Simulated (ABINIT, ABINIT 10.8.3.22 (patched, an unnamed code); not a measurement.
# A GW run on CaO (Fm-3m) in ABINIT, with inputs changed

Aim: change inputs of a GW run on CaO (Fm-3m) and see what moves.

Program: ABINIT 10.8.3.22 (patched build). Level of theory: PBE and many-body steps on it, plane waves. Results are calculated unless marked as measured.

## Step 1: Set-up

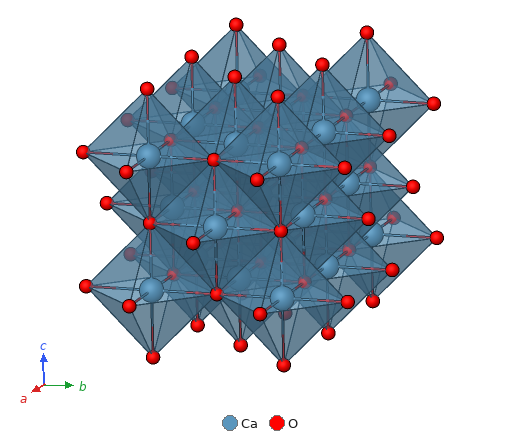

Start, viewed slightly off an axis; calcium blue, oxygen red. 2×1×1 cells are drawn. This picture shows the conventional cell, with its axes. Some periodic images of atoms are drawn too.

As a file:

```cif
data_structure
_symmetry_space_group_name_H-M 'Fm-3m'
_symmetry_Int_Tables_number 225
_cell_length_a 4.8071
_cell_length_b 4.8071
_cell_length_c 4.8071
_cell_angle_alpha 90.000
_cell_angle_beta 90.000
_cell_angle_gamma 90.000
_cell_volume 111.08
loop_
_atom_site_label
_atom_site_type_symbol
_atom_site_symmetry_multiplicity
_atom_site_Wyckoff_symbol
_atom_site_fract_x
_atom_site_fract_y
_atom_site_fract_z
_atom_site_occupancy
Ca1 Ca 4 a 0.00000 0.00000 0.00000 1
O1 O 4 b 0.50000 0.00000 0.00000 1
```

The cell and positions are those that the Materials Project relaxed with its own functionals (PBE, PBE+U or r2SCAN), kept fixed.

## Step 2: Screening, 4×4×4 mesh, 41 bands, screening to 141.5 eV

This step: ABINIT 10.8.3.22 (patched build); RPA screening on PBE, plane waves, norm-conserving pseudopotentials.

The RPA dielectric matrix is built and inverted for each q.

File run.abi:

```
acell 3*1.0 Angstrom
rprim 
  -0.000000000000 2.403555696000 2.403555696000
  2.403555696000 -0.000000000000 2.403555696000
  2.403555696000 2.403555696000 -0.000000000000
ntypat 2
znucl 20 8
natom 2
typat 1 2
xred 
  0.000000000000 0.000000000000 0.000000000000
  0.500000000000 0.500000000000 0.500000000000
pp_dirpath "pseudos"
pseudos "Ca.upf, O.upf"
ecut 36
ngkpt 4 4 4
nshiftk 1
shiftk 0 0 0
kptopt 1
chksymbreak 0
istwfk *1
occopt 1
irdwfk 1
optdriver 3
nband 41
ecuteps 5.2
inclvkb 2
awtr 1
symchi 1
indata_prefix "in"
outdata_prefix "out"
tmpdata_prefix "tmp"
```

On the command line:

```console
$ abinit run.abi > log
```

What it wrote:

```text
.Version 10.8.3.22 of ABINIT. v10.8.2 released Aug 2026.

 Symmetries : space group Fm -3 m (#225); Bravais cF (face-center cubic)
[... echo of the input left out ...]
== DATASET  1 ==================================================================
-   mpi_nproc: 1, omp_nthreads: -1 (-1 if OMP is not activated)

--- !DatasetInfo
iteration_state: {dtset: 1, }
dimensions: {natom: 2, nkpt: 8, mband: 41, nsppol: 1, nspinor: 1, nspden: 1, mpw: 1964, }
cutoff_energies: {ecut:  36.0, pawecutdg:  -1.0, }
electrons: {nelect:   1.60000000E+01, charge:   0.00000000E+00, occopt:   1.00000000E+00, tsmear:   1.00000000E-02, }

 SCREENING: Calculation of the susceptibility and dielectric matrices

 Based on a program developped by R.W. Godby, V. Olevano, G. Onida, and L. Reining.
 Incorporated in ABINIT by V. Olevano, G.-M. Rignanese, and M. Torrent.
.Using double precision arithmetic ; gwpc =  8

[... cell and pseudopotentials left out ...]
--------------------------------------------------------------------------------

 ==== K-mesh for the wavefunctions ====
 Number of points in the irreducible wedge :     8
[... list of points left out ...]
 Together with 48 symmetry operations and time-reversal symmetry
 yields    64 points in the full Brillouin Zone.

 ==== Q-mesh for the screening function ====
 Number of points in the irreducible wedge :     8
[... list of points left out ...]
 Together with 48 symmetry operations and time-reversal symmetry
 yields    64 points in the full Brillouin Zone.

 setmesh: FFT mesh size selected  =    24x   24x   24
          total number of points  =        13824

 vcoul_init : cutoff-mode = AUXILIARY_FUNCTION
 q-points for optical limit:   1
     1)      0.000010    0.000020    0.000030

- screening: taking advantage of time-reversal symmetry
- Maximum band index for partially occupied states nbvw = 8
- Remaining bands to be divided among processors   nbcw = 33
- Number of bands treated by each node ~33

 Number of electrons calculated from density =   16.0000; Expected =   16.0000
 average of density, n =  0.085375
 r_s =    1.4088
 omega_plasma =   28.1852 [eV]

 calculating chi0 at frequencies [eV] :
  1    0.000000E+00    0.000000E+00
  2    0.000000E+00    2.818519E+01

--------------------------------------------------------------------------------
  q-point number  1        q = ( 0.000000, 0.000000, 0.000000) [r.l.u.]
--------------------------------------------------------------------------------
[... chi0 elements left out ...]
 For q-point:  0.000010 0.000020 0.000030
  dielectric constant =   3.6766
  dielectric constant without local fields =   4.0276

  Average fulfillment of the sum rule on Im[epsilon] for q-point    1 :     47.75  [%]
[... wings left out ...]
  q-point number  2        q = ( 0.250000, 0.000000, 0.000000) [r.l.u.]
--------------------------------------------------------------------------------
[... chi0 elements left out ...]
  Average fulfillment of the sum rule on Im[epsilon] for q-point    2 :     66.02  [%]

 [... 6 further q-points ...]
```

Wall time 12 s (1 MPI rank of Arm Neoverse V1, shared host); peak memory 0.14 GiB.

Numbers from this step:

```
ε∞ with local fields, on this mesh, along the program's q direction : 3.677
the same without local fields                                       : 4.028
plasma frequency                                                    : 28.19 eV
plane waves in the screening matrix                                 : 113
```

Local fields lower ε∞ by 9 %. On a Γ-centred mesh this coarse the value itself is usually too large, while a short band sum pulls it down.

## Step 3: Base

The self-energy is evaluated for the states that the input lists, and the levels follow from it, in one-shot runs by the linearised quasiparticle equation.

This step: G0W0 on PBE, plane waves, norm-conserving pseudopotentials.

run.abi: that of step 2 with these lines changed.

```diff
@@ -23,8 +23,17 @@
 irdwfk 1
-optdriver 3
+optdriver 4
 nband 41
+gwcalctyp 0
+ecutsigx 36
+symsigma 1
+nkptgw 2
+kptgw 
+  0.0000000000 0.0000000000 0.0000000000
+  0.5000000000 0.5000000000 0.0000000000
+bdgw 
+  6 12
+  7 10
 ecuteps 5.2
-inclvkb 2
-awtr 1
-symchi 1
+irdscr 1
+ppmodel 1
 indata_prefix "in"
```

On the command line:

```console
$ abinit run.abi > log
```

What it wrote:

```text
.Version 10.8.3.22 of ABINIT. v10.8.2 released Aug 2026.

 Symmetries : space group Fm -3 m (#225); Bravais cF (face-center cubic)
[... echo of the input left out ...]
== DATASET  1 ==================================================================
-   mpi_nproc: 1, omp_nthreads: -1 (-1 if OMP is not activated)

--- !DatasetInfo
iteration_state: {dtset: 1, }
dimensions: {natom: 2, nkpt: 8, mband: 41, nsppol: 1, nspinor: 1, nspden: 1, mpw: 1964, }
cutoff_energies: {ecut:  36.0, pawecutdg:  -1.0, }
electrons: {nelect:   1.60000000E+01, charge:   0.00000000E+00, occopt:   1.00000000E+00, tsmear:   1.00000000E-02, }

 SIGMA: Calculation of the GW corrections

 Based on a program developped by R.W. Godby, V. Olevano, G. Onida, and L. Reining.
 Incorporated in ABINIT by V. Olevano, G.-M. Rignanese, and M. Torrent.
.Using double precision arithmetic ; gwpc =  8

[... cell and pseudopotentials left out ...]
--------------------------------------------------------------------------------

 ==== K-mesh for the wavefunctions ====
 Number of points in the irreducible wedge :     8
[... list of points left out ...]
 Together with 48 symmetry operations and time-reversal symmetry
 yields    64 points in the full Brillouin Zone.

 ==== Q-mesh for screening function ====
 Number of points in the irreducible wedge :     8
[... list of points left out ...]
 Together with 48 symmetry operations and time-reversal symmetry
 yields    64 points in the full Brillouin Zone.

 vcoul_init : cutoff-mode = AUXILIARY_FUNCTION
 q-points for optical limit:   1
     1)      0.000010    0.000020    0.000030
 setmesh: FFT mesh size selected  =    36x   36x   36
          total number of points  =        46656

 Number of electrons calculated from density =   16.0000; Expected =   16.0000
 average of density, n =  0.085375
 r_s =    1.4088
 omega_plasma =   28.1852 [eV]

 === KS Band Gaps ===
  >>>> For spin  1
   Minimum direct gap =   4.0354 [eV], located at k-point      :   0.5000  0.5000  0.0000
   Fundamental gap    =   3.6617 [eV], Top of valence bands at :   0.0000  0.0000  0.0000
                                       Bottom of conduction at :   0.5000  0.5000  0.0000
 SIGMA fundamental parameters:
 PLASMON POLE MODEL  1
 number of plane-waves for SigmaX                 1917
 number of plane-waves for SigmaC and W            113
 number of plane-waves for wavefunctions          1917
 number of bands                                    41
 number of independent spin polarizations            1
 number of spinorial components                      1
 number of k-points in IBZ                           8
 number of q-points in IBZ                           8
 number of symmetry operations                      48
 number of k-points in BZ                           64
 number of q-points in BZ                           64
 number of frequencies for dSigma/dE                 9
 frequency step for dSigma/dE [eV]                0.25
 number of omega for Sigma on real axis              0
 max omega for Sigma on real axis  [eV]           0.00
 zcut for avoiding poles [eV]                     0.10

 EPSILON^-1 parameters (SCR file):
 dimension of the eps^-1 matrix on file            113
 dimension of the eps^-1 matrix used               113
 number of plane-waves for wavefunctions          1917
 number of bands                                    41
 number of q-points in IBZ                           8
 number of frequencies                               2
 number of real frequencies                          1
 number of imag frequencies                          1

 matrix elements of self-energy operator (all in [eV])

 Perturbative Calculation

--- !SelfEnergy_ee
iteration_state: {dtset: 1, }
kpoint     : [   0.000,    0.000,    0.000, ]
spin       : 1
KS_gap     :    4.745
QP_gap     :    6.045
Delta_QP_KS:    1.300
data: !SigmaeeData |
     Band     E0 <VxcDFT>   SigX SigC(E0)      Z dSigC/dE  Sig(E)    E-E0       E
        6   5.095 -19.399 -24.614   4.570   0.789  -0.268 -19.908  -0.510   4.585
        7   5.095 -19.399 -24.614   4.570   0.789  -0.268 -19.908  -0.510   4.585
        8   5.095 -19.399 -24.614   4.570   0.789  -0.268 -19.908  -0.510   4.585
        9   9.840 -10.909  -6.359  -3.617   0.847  -0.181 -10.119   0.791  10.631
       10  11.332 -13.905  -6.986  -4.162   0.844  -0.184 -11.577   2.328  13.660
       11  11.332 -13.905  -6.986  -4.162   0.844  -0.184 -11.577   2.328  13.660
       12  11.332 -13.905  -6.986  -4.162   0.844  -0.184 -11.577   2.328  13.660

--- !SelfEnergy_ee
iteration_state: {dtset: 1, }
kpoint     : [   0.500,    0.500,    0.000, ]
spin       : 1
KS_gap     :    4.035
QP_gap     :    6.218
Delta_QP_KS:    2.183
data: !SigmaeeData |
     Band     E0 <VxcDFT>   SigX SigC(E0)      Z dSigC/dE  Sig(E)    E-E0       E
        7   4.721 -18.930 -24.281   4.544   0.790  -0.266 -19.567  -0.637   4.084
        8   4.721 -18.930 -24.281   4.544   0.790  -0.266 -19.567  -0.637   4.084
        9   8.757 -11.435  -5.853  -3.767   0.852  -0.174  -9.889   1.546  10.303
       10  13.145 -16.134  -8.827  -4.153   0.834  -0.199 -13.503   2.631  15.776

== END DATASET(S) ==============================================================
================================================================================

 -outvars: echo values of variables after computation  --------
           etotal      0.0000000000E+00
            nband          41
             nkpt           8
          spgroup         225
 [... the other variables as echoed above ...]

 Calculation completed.
```

Elapsed: 5.8 s, on 1 MPI rank; peak memory 0.15 GiB.

This step gave:

| Property | Result |
| --- | --- |
| G0W0 gap on the points computed | 5.718 eV |
| starting gap on the mesh | 3.662 eV |
| k of the valence top | 0, 0, 0 |
| k of the conduction bottom | 0.5, 0.5, 0 |
| Z at the valence top | 0.789 |
| Z at the conduction bottom | 0.852 |
| least direct G0W0 gap on the computed points | 6.046 eV |

The gap on the mesh goes from 3.66 eV to 5.72 eV, a correction of +2.06 eV.

[end of part 1 of 2]

[Paths, hosts, dates, memory and timing lines, banners, echoed tables and standing remarks are left out of the program output.]

[Logs are printed without paths, hosts, clocks, repeated set-up lines and the standing remarks that a program may print on its own settings, such as how far it seeks lower states.]

[Runs of the session that timed out or met a known fault of the program may be left out.]

[Hosts, paths, dates, database ids (printed as entryN), source tags and the programs' standing remarks are cut or masked in the printed files.]

[G0W0 gaps are taken among the corrected bands and points alone; a level outside them can change the order at an edge.]

[Where the unnamed code stands beside ABINIT at settings called matched, ABINIT's density can come from a denser mesh and the files from another edition; pairs whose starting gaps differed by over 0.03 eV were left out, so agreement reads better than it is.]
